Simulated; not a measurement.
# Ti15GeO24: single-point calculation (part 1 of 2)

Ti15GeO24 (defect cell, 40 atoms in the cell), computed with DFT PBE, scalar-relativistic, plane waves, PAW, spin-polarised.

The structure derives from a Materials Project entry. Figures and captions count atoms from 1; the log counts them from 0 in places.

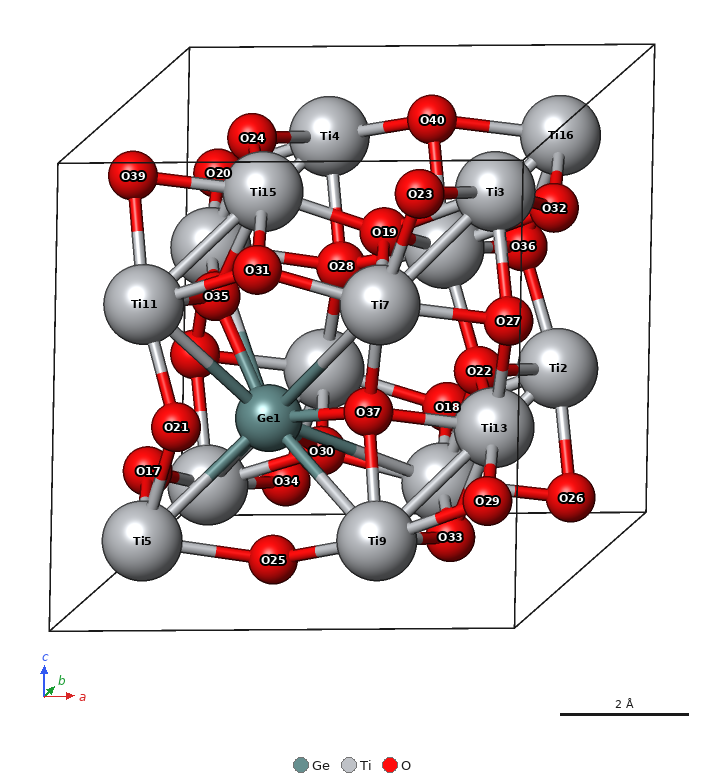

Fig. 1: The input geometry (ball-and-stick view of the cell of the calculation, seen slightly off an axis; atoms are numbered from 1 in the order of the input).

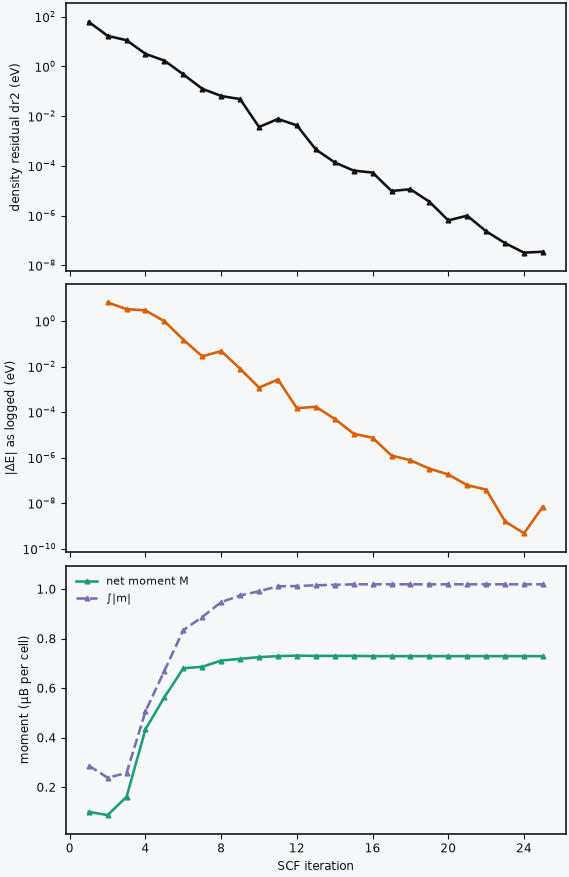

Fig. 2: Convergence of the self-consistent field: density residual dr2, size of the energy change and magnetic moment against the SCF iteration. The residual comes down, with one marked jump up, by a factor of about 2, at step 11. The net moment goes from 0.1 to 0.7 μB per cell.

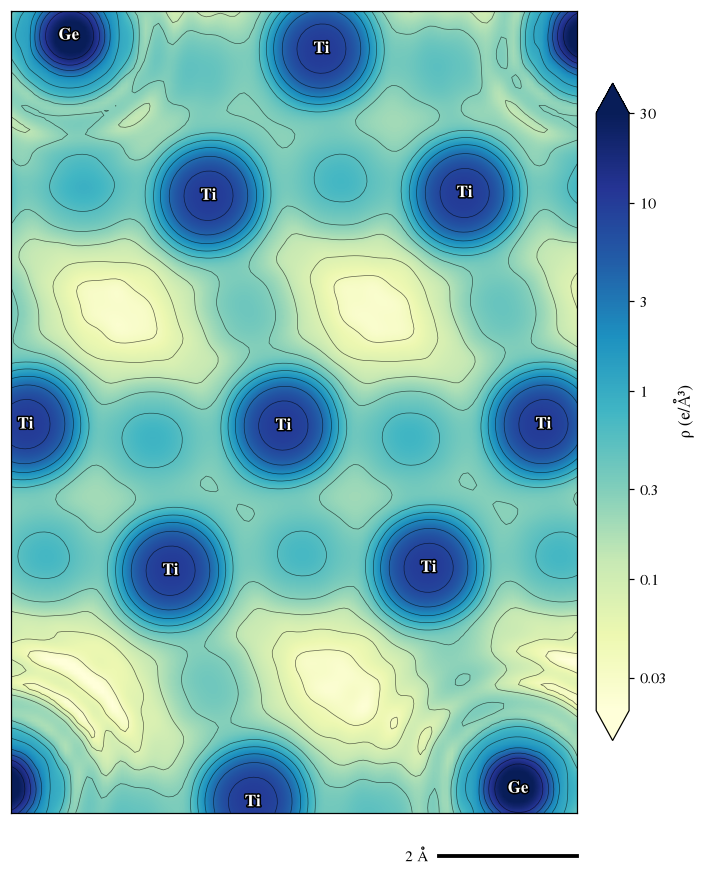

Fig. 3: Valence charge density (pseudo) on the (101̄) plane of the calculation cell. Ti–Ti (2.65 Å): the density is about 0.29 e/Å³ at the midpoint. Away from the nuclei the density in this plane falls to 0.02 e/Å³ at its lowest. Core electrons are frozen (PAW), so the fields are smoothed inside the atomic spheres.

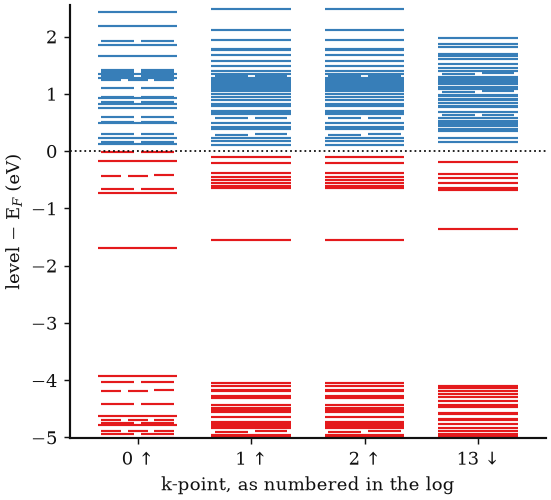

Fig. 4: Kohn–Sham levels near the Fermi level (dotted) at the few k-points that the log prints; levels within 0.02 eV of each other stand side by side. The system is metallic on the full mesh.

The input that produced these results follows, with the program's output.

Input:
```yaml
crystal:
  lattice:
    - [-5.106831, -2.94843, 4.592336]
    - [5.106831, -2.94843, 4.592336]
    - [0.0, 5.89686, 4.592336]
  atoms:
    - { symbol: Ge, position: [0.3626458033, 0.3632295921, 0.3631710151], spin: 0.2 }
    - { symbol: Ti, position: [0.8475421483, 0.845062928, 0.3466622544] }
    - { symbol: Ti, position: [0.8446359418, 0.3466335606, 0.8480325904] }
    - { symbol: Ti, position: [0.3462031497, 0.8480216317, 0.8451026759] }
    - { symbol: Ti, position: [0.1533564097, 0.1537269351, 0.1539080232], spin: 0.27 }
    - { symbol: Ti, position: [0.6553297551, 0.6566922292, 0.1500284482] }
    - { symbol: Ti, position: [0.6562412295, 0.1500599384, 0.6558040306] }
    - { symbol: Ti, position: [0.1495338507, 0.6558042059, 0.6567511831] }
    - { symbol: Ti, position: [0.6591899177, 0.1482588676, 0.1521743549] }
    - { symbol: Ti, position: [0.1516417409, 0.6596288926, 0.1482844872] }
    - { symbol: Ti, position: [0.1477952076, 0.152108322, 0.6597275069] }
    - { symbol: Ti, position: [0.6519333461, 0.6524151008, 0.6524064602] }
    - { symbol: Ti, position: [0.8515537234, 0.3467952688, 0.343650148], spin: 0.06 }
    - { symbol: Ti, position: [0.3431477578, 0.8520387398, 0.3468158695], spin: 0.06 }
    - { symbol: Ti, position: [0.3463075756, 0.3436267863, 0.8520648628], spin: 0.06 }
    - { symbol: Ti, position: [0.8442634429, 0.8447702105, 0.8447316067] }
    - { symbol: O, position: [0.0905083511, 0.4119875392, 0.2396093887], spin: 0.2 }
    - { symbol: O, position: [0.5943647265, 0.9052820617, 0.2513743846] }
    - { symbol: O, position: [0.5916497091, 0.4047581322, 0.7486353384] }
    - { symbol: O, position: [0.0926921943, 0.906406167, 0.7533329888] }
    - { symbol: O, position: [0.239055303, 0.0909717182, 0.4120408017], spin: 0.2 }
    - { symbol: O, position: [0.748117257, 0.5921291601, 0.4047207711] }
    - { symbol: O, position: [0.7527668504, 0.0931414557, 0.9064550997] }
    - { symbol: O, position: [0.2508963977, 0.5948431067, 0.9053078987] }
    - { symbol: O, position: [0.4115123333, 0.239557315, 0.0909902726], spin: 0.2 }
    - { symbol: O, position: [0.9059595297, 0.7532568364, 0.0931291462] }
    - { symbol: O, position: [0.904818851, 0.2513403293, 0.5948741109] }
    - { symbol: O, position: [0.4042575284, 0.7485635217, 0.5921707429] }
    - { symbol: O, position: [0.9108912401, 0.0928159199, 0.2491805642] }
    - { symbol: O, position: [0.4070628903, 0.6135481067, 0.2312182657], spin: 0.2 }
    - { symbol: O, position: [0.4059449979, 0.0954652781, 0.7458457058] }
    - { symbol: O, position: [0.9028182947, 0.5936088484, 0.7517852597] }
    - { symbol: O, position: [0.7453689104, 0.4063880843, 0.0954759868] }
    - { symbol: O, position: [0.2487572527, 0.9113009585, 0.0928638932] }
    - { symbol: O, position: [0.2307257215, 0.4075201561, 0.6136433441], spin: 0.2 }
    - { symbol: O, position: [0.7512373178, 0.9033187315, 0.5936171084] }
    - { symbol: O, position: [0.6131260999, 0.231234956, 0.4075229489], spin: 0.2 }
    - { symbol: O, position: [0.0949979478, 0.7457875363, 0.4064109191] }
    - { symbol: O, position: [0.0923534365, 0.2491979032, 0.9114511991] }
    - { symbol: O, position: [0.5931494073, 0.7517234968, 0.9033211036] }
magnetization:
  spin_polarized: true
basis:
  ecutwfc: 420
  fft_grid_basis: typed
kpoints:
  mp_grid: { grid: [3, 3, 3] }
hamiltonian:
  xc: pbe
  pseudopotentials: { kind: paw }
scf:
  occupations: { method: gaussian, width: 0.05 }
output:
  forces: true
  stress: false
  eigenvalues: true
  bader: true
  write_density: true
  volumetric_format: npy
  populations: true
```

Command:
```bash
dft run input.yaml --threads 4 --pin off --max-ram 10240MiB --backend cpu --events-out ev --progress --plain --runs-dir out
```

What the program printed:
```
Engine: dft, aarch64-unknown-linux-gnu
Pseudopotentials: kind: paw
Pseudopotential: Ge, paw, valence charge 14, recommended cutoff 420 eV (normal), Ge.paw
Pseudopotential: Ti, paw, valence charge 12, recommended cutoff 420 eV (normal), Ti.paw
Pseudopotential: O, paw, valence charge 6, recommended cutoff 420 eV (normal), O.paw
Functional definition: PBE
  parameter kappa = 0.804
  parameter beta = 0.06672455060314922
  exchange = pbe_x(kappa = kappa, mu = beta*pi^2/3)
  correlation = pbe_c(beta = beta)
Crystal: 40 atoms, lattice volume = 414.885 Å³
Basis set: ecut = 420 eV, 8121 PW (Γ), exchange–correlation on 100×100×100 points (8 copies of the dense FFT grid, shifted against one another)
Bands: 210, of which v1, the nominal top of the filled ones, is band 169 counted from 1 (168 counted from 0)
Symmetry: 1 space group operations
Space group: P1 (ITA 1), of the structure as read, at distance tolerance 7.5e-5 Å
Magnetic group: BNS 1.1 (UNI 1), of the structure as read, at distance tolerance 7.5e-5 Å
k-points: 14 of 27 (time reversal used)
Non-local potential: Ge, projectors of the file, l = 0: 2, l = 1: 2, l = 2: 3, l = 3: 1
Non-local potential: Ti, projectors of the file, l = 0: 3, l = 1: 2, l = 2: 3, l = 3: 1
Non-local potential: O, projectors of the file, l = 0: 2, l = 1: 2, l = 2: 1
PAW form: soft (Blöchl's): semilocal exchange-correlation on the pseudo side does not see the compensation charge
PAW one-centre angular grid: Ge, 590 points (default); XC on 64 Gauss nodes
PAW one-centre angular grid: Ti, 590 points (default); XC on 64 Gauss nodes
PAW one-centre angular grid: O, 110 points (default); XC on 64 Gauss nodes
Initial density: superposition of atomic densities (chi_scale 0.1, normalization cell, long waves kept (reshape's long-wave potential 0.08 eV rms))
Starting moments: Σ|m| = 1.85 μB on 11 of 40 sites
Initial wavefunctions: pseudopotential atomic-orbital guess
Functional: x = pbe(κ = 0.804, μ = 0.2195149727645171), c = pbe(β = 0.06672455060314922)
SCF iter   1: F=—  HF=-55459.228527 eV  |F-HF|=—  |Δ(HF+E_count)|=         —  Δρ=4.50e-2 (↑4.50e-2 ↓4.00e-2)  dr2=6.19e1  dr2_m=1.92e-1  M=0.100 μB ∫|m|=0.287 μB  β_m=0.30  ethr=3.10e-3  ⟨swp⟩=5.0  Hψ=21230  notcnv=0
Mixer restart at iter 1: flushing history
preconditioner: auto → Kerker (q_TF=auto, 2.637 Å⁻¹)  [metal: Δε(μ)=0.028 eV  Ē_g=10.111 eV  σ=0.050 eV  W_gap=0.30  n_scr=134 (ndim 8)  ℏωp=26.9 eV  f_vac=0.000  D(μ)=19.04/eV (n_scr^D=172)]
spin=Collinear: Kerker preconditioning applied to the charge; magnetization (m = ρ↑ − ρ↓) channel mixes plain (no charge-response kernel on spin).
SCF iter   2: F=—  HF=-55452.752444 eV  |F-HF|=—  |Δ(HF+E_count)|=    6.48e0  Δρ=2.43e-2 (↑2.43e-2 ↓2.34e-2)  dr2=1.70e1  dr2_m=1.04e-1  M=0.087 μB ∫|m|=0.238 μB  β_m=0.40  ethr=3.10e-3  ⟨swp⟩=2.0  Hψ=7342  notcnv=0  defer=778
SCF iter   3: F=—  HF=-55456.063937 eV  |F-HF|=—  |Δ(HF+E_count)|=    3.31e0  Δρ=1.99e-2 (↑1.86e-2 ↓1.99e-2)  dr2=1.13e1  dr2_m=2.76e-2  M=0.161 μB ∫|m|=0.257 μB  β_m=0.42  ethr=3.10e-3  ⟨swp⟩=2.6  Hψ=9291  notcnv=0  defer=778
SCF iter   4: F=—  HF=-55458.978119 eV  |F-HF|=—  |Δ(HF+E_count)|=    2.91e0  Δρ=1.16e-2 (↑1.15e-2 ↓1.16e-2)  dr2=3.20e0  dr2_m=1.88e-2  M=0.434 μB ∫|m|=0.506 μB  β_m=0.50  ethr=3.10e-3  ⟨swp⟩=2.0  Hψ=7073  notcnv=0  defer=815
SCF iter   5: F=—  HF=-55459.953341 eV  |F-HF|=—  |Δ(HF+E_count)|=   9.75e-1  Δρ=7.66e-3 (↑7.66e-3 ↓7.30e-3)  dr2=1.71e0  dr2_m=7.22e-3  M=0.563 μB ∫|m|=0.670 μB  β_m=0.49  ethr=9.47e-4  ⟨swp⟩=2.0  Hψ=8495  notcnv=0  defer=815
SCF iter   6: F=—  HF=-55459.803174 eV  |F-HF|=—  |Δ(HF+E_count)|=   1.50e-1  Δρ=4.81e-3 (↑4.56e-3 ↓4.81e-3)  dr2=4.77e-1  dr2_m=9.53e-3  M=0.680 μB ∫|m|=0.834 μB  β_m=0.54  ethr=5.07e-4  ⟨swp⟩=2.0  Hψ=6507  notcnv=0  defer=815
SCF iter   7: F=—  HF=-55459.831126 eV  |F-HF|=—  |Δ(HF+E_count)|=   2.80e-2  Δρ=2.26e-3 (↑2.22e-3 ↓2.26e-3)  dr2=1.26e-1  dr2_m=8.17e-4  M=0.686 μB ∫|m|=0.887 μB  β_m=0.58  ethr=1.41e-4  ⟨swp⟩=2.8  Hψ=7944  notcnv=0  defer=823
SCF iter   8: F=—  HF=-55459.878627 eV  |F-HF|=—  |Δ(HF+E_count)|=   4.75e-2  Δρ=1.50e-3 (↑1.50e-3 ↓1.45e-3)  dr2=6.46e-2  dr2_m=1.43e-4  M=0.711 μB ∫|m|=0.947 μB  β_m=0.62  ethr=3.73e-5  ⟨swp⟩=2.1  Hψ=7581  notcnv=0  defer=832
SCF iter   9: F=—  HF=-55459.886667 eV  |F-HF|=—  |Δ(HF+E_count)|=   8.04e-3  Δρ=1.27e-3 (↑1.20e-3 ↓1.27e-3)  dr2=4.84e-2  dr2_m=6.18e-5  M=0.718 μB ∫|m|=0.974 μB  β_m=0.57  ethr=1.91e-5  ⟨swp⟩=2.0  Hψ=6626  notcnv=0  defer=830
SCF iter  10: F=—  HF=-55459.887861 eV  |F-HF|=—  |Δ(HF+E_count)|=   1.19e-3  Δρ=4.07e-4 (↑4.07e-4 ↓3.86e-4)  dr2=3.65e-3  dr2_m=2.24e-5  M=0.725 μB ∫|m|=0.991 μB  β_m=0.78  ethr=1.43e-5  ⟨swp⟩=1.5  Hψ=6059  notcnv=0  defer=830
SCF iter  11: F=—  HF=-55459.890528 eV  |F-HF|=—  |Δ(HF+E_count)|=   2.67e-3  Δρ=5.23e-4 (↑5.03e-4 ↓5.23e-4)  dr2=7.68e-3  dr2_m=1.13e-5  M=0.729 μB ∫|m|=1.011 μB  β_m=0.78  ethr=1.08e-6  ⟨swp⟩=2.1  Hψ=9926  notcnv=0  defer=830
SCF iter  12: F=—  HF=-55459.890379 eV  |F-HF|=—  |Δ(HF+E_count)|=   1.49e-4  Δρ=3.92e-4 (↑3.92e-4 ↓3.69e-4)  dr2=4.24e-3  dr2_m=2.70e-6  M=0.731 μB ∫|m|=1.012 μB  β_m=0.65  ethr=1.08e-6  ⟨swp⟩=2.0  Hψ=10564  notcnv=0  defer=830
SCF iter  13: F=—  HF=-55459.890207 eV  |F-HF|=—  |Δ(HF+E_count)|=   1.71e-4  Δρ=1.38e-4 (↑1.38e-4 ↓1.22e-4)  dr2=4.56e-4  dr2_m=1.28e-6  M=0.730 μB ∫|m|=1.015 μB  β_m=0.69  ethr=1.08e-6  ⟨swp⟩=1.2  Hψ=5886  notcnv=0  defer=830
SCF iter  14: F=—  HF=-55459.890258 eV  |F-HF|=—  |Δ(HF+E_count)|=   5.04e-5  Δρ=7.10e-5 (↑7.10e-5 ↓5.87e-5)  dr2=1.37e-4  dr2_m=1.22e-6  M=0.730 μB ∫|m|=1.017 μB  β_m=0.75  ethr=1.35e-7  ⟨swp⟩=2.4  Hψ=6901  notcnv=0  defer=830
SCF iter  15: F=—  HF=-55459.890269 eV  |F-HF|=—  |Δ(HF+E_count)|=   1.12e-5  Δρ=4.92e-5 (↑4.77e-5 ↓4.92e-5)  dr2=6.43e-5  dr2_m=2.33e-7  M=0.730 μB ∫|m|=1.019 μB  β_m=0.69  ethr=4.06e-8  ⟨swp⟩=2.0  Hψ=7931  notcnv=0  defer=830
SCF iter  16: F=—  HF=-55459.890276 eV  |F-HF|=—  |Δ(HF+E_count)|=   7.45e-6  Δρ=4.13e-5 (↑4.13e-5 ↓3.70e-5)  dr2=5.34e-5  dr2_m=3.65e-7  M=0.729 μB ∫|m|=1.019 μB  β_m=0.60  ethr=1.90e-8  ⟨swp⟩=2.0  Hψ=7520  notcnv=0  defer=830
SCF iter  17: F=—  HF=-55459.890275 eV  |F-HF|=—  |Δ(HF+E_count)|=   1.24e-6  Δρ=1.98e-5 (↑1.98e-5 ↓1.56e-5)  dr2=9.76e-6  dr2_m=1.90e-7  M=0.729 μB ∫|m|=1.019 μB  β_m=0.71  ethr=1.58e-8  ⟨swp⟩=1.0  Hψ=5880  notcnv=0  defer=830
SCF iter  18: F=—  HF=-55459.890276 eV  |F-HF|=—  |Δ(HF+E_count)|=   7.67e-7  Δρ=1.84e-5 (↑1.70e-5 ↓1.84e-5)  dr2=1.14e-5  dr2_m=2.49e-8  M=0.729 μB ∫|m|=1.019 μB  β_m=0.71  ethr=2.89e-9  ⟨swp⟩=2.2  Hψ=7594  notcnv=0  defer=830
SCF iter  19: F=—  HF=-55459.890276 eV  |F-HF|=—  |Δ(HF+E_count)|=   3.28e-7  Δρ=1.14e-5 (↑1.14e-5 ↓1.00e-5)  dr2=3.60e-6  dr2_m=9.64e-9  M=0.729 μB ∫|m|=1.019 μB  β_m=0.59  ethr=2.89e-9  ⟨swp⟩=2.0  Hψ=6031  notcnv=0  defer=830
SCF iter  20: F=—  HF=-55459.890275 eV  |F-HF|=—  |Δ(HF+E_count)|=   1.84e-7  Δρ=4.70e-6 (↑4.70e-6 ↓3.44e-6)  dr2=6.38e-7  dr2_m=5.51e-9  M=0.729 μB ∫|m|=1.019 μB  β_m=0.67  ethr=1.07e-9  ⟨swp⟩=1.3  Hψ=5946  notcnv=0  defer=830
SCF iter  21: F=—  HF=-55459.890275 eV  |F-HF|=—  |Δ(HF+E_count)|=   6.17e-8  Δρ=5.13e-6 (↑4.97e-6 ↓5.13e-6)  dr2=9.88e-7  dr2_m=2.15e-9  M=0.729 μB ∫|m|=1.019 μB  β_m=0.54  ethr=1.89e-10  ⟨swp⟩=2.0  Hψ=7539  notcnv=0  defer=830
SCF iter  22: F=—  HF=-55459.890275 eV  |F-HF|=—  |Δ(HF+E_count)|=   3.97e-8  Δρ=2.58e-6 (↑2.58e-6 ↓2.22e-6)  dr2=2.32e-7  dr2_m=1.55e-9  M=0.729 μB ∫|m|=1.019 μB  β_m=0.54  ethr=1.89e-10  ⟨swp⟩=2.0  Hψ=6047  notcnv=0  defer=830
SCF iter  23: F=—  HF=-55459.890275 eV  |F-HF|=—  |Δ(HF+E_count)|=   1.59e-9  Δρ=1.60e-6 (↑1.59e-6 ↓1.60e-6)  dr2=7.77e-8  dr2_m=3.47e-10  M=0.729 μB ∫|m|=1.019 μB  β_m=0.54  ethr=6.87e-11  ⟨swp⟩=2.5  Hψ=7960  notcnv=0  defer=830
SCF iter  24: F=—  HF=-55459.890275 eV  |F-HF|=—  |Δ(HF+E_count)|=  4.80e-10  Δρ=1.13e-6 (↑1.13e-6 ↓1.08e-6)  dr2=3.21e-8  dr2_m=1.43e-10  M=0.729 μB ∫|m|=1.019 μB  β_m=0.55  ethr=2.30e-11  ⟨swp⟩=2.0  Hψ=6078  notcnv=0  defer=830
SCF iter  25: F=-55459.890275 eV  HF=-55459.890275 eV  |F-HF|=2.84e-8  |Δ(HF+E_count)|=   7.09e-9  Δρ=1.27e-6 (↑1.27e-6 ↓1.03e-6)  dr2=3.50e-8  dr2_m=2.78e-10  M=0.729 μB ∫|m|=1.019 μB  ethr=9.51e-12  ⟨swp⟩=9.8  Hψ=21995  notcnv=0
SCF 1 converged in 25 iterations: F = -55459.890275 eV  dr2 = 3.50e-8
  greatest PAW one-centre occupation: 0.999 electrons in one spin orbital (limit 2), on the Ti atom at site 4 (counted from 0), in its partial waves of l = 0
SCF converged after 25 iterations
Magnetization: 0.7293 μB (169.3647 up, 168.6353 down)
Absolute magnetization: 1.0300 μB (∫|ρ↑−ρ↓|, with the PAW one-centre terms)
Spin contamination: 0.0723 ħ² per cell (⟨S²⟩ above its minimum at these occupations)
Per-site moments (μB) at R_I (Å): [(0.0008425358821743771, 0.8630503253274351), (0.014582946266763085, 0.8253520561297416), (0.014698297041140077, 0.8253015285721862), (0.014356639228562387, 0.8252926658365132), (0.26780398944681344, 0.8139694877310286), (-0.01159262404488449, 0.8061695755521419), (-0.011638296324591494, 0.8061814318729665), (-0.011589746570764099, 0.8061977116278325), (0.02128033827230006, 0.8170780198452381), (0.02099258318320211, 0.8170457671501086), (0.021315216204207146, 0.8170431939057047), (0.0005733517701166558, 0.8288205265134988), (0.05847004793195498, 0.8159606954995294), (0.05923366345271348, 0.815979865858261), (0.0583631442019057, 0.8159190883941608), (-0.011555794415437937, 0.8280832262917942), (-0.003990446973620612, 0.8159606954995294), (-0.0011175291956126649, 0.822209415074785), (-0.0006924561434992887, 0.8288760192568826), (0.00044017212841875514, 0.8170431939057047), (-0.004012434558931089, 0.815979865858261), (-0.0006892576588145357, 0.8289195757072559), (0.00043623547786330095, 0.8170780198452381), (-0.001103510288772913, 0.8222247245409419), (-0.0039984576006920165, 0.8159190883941608), (0.0004460144182014405, 0.8170457671501086), (-0.0011052989927044267, 0.8222615873641997), (-0.0006924560161460582, 0.8288205265134988), (-0.004835565388072448, 0.8139694877310286), (0.001401834256224904, 0.8061695755521419), (-0.0016015539032067604, 0.826748966194194), (-0.0001918787469490229, 0.8253015285721862), (-0.0016097913853317135, 0.8267379056038863), (-0.004812421706669171, 0.8140822490363687), (0.0013865014652063331, 0.8061977116278325), (-0.00019280550095668734, 0.8253520561297416), (0.0013934616189641596, 0.8061814318729665), (-0.00161848155653322, 0.8267836281576456), (-0.004827657940962876, 0.8141963631919539), (-0.00019056605258194458, 0.8252926658365132)]
Free energy (F): -55459.890275 eV
Harris-Foulkes:  -55459.890275 eV  (|F-HF|=2.84e-8)
Internal energy: -55459.882136 eV  (E = F + TS)
E sigma→0 (E₀):  -55459.886206 eV
Entropy (-TS):   -0.008139 eV (-0.203 meV/atom)
Fermi energy:    13.458867 eV
```

Timing: the run behind this (40 atoms in its input) took 13 min on 4 threads of Arm Neoverse N1, with a peak memory of 3 GiB. The host was shared, so the time is rough. The program was a development build.
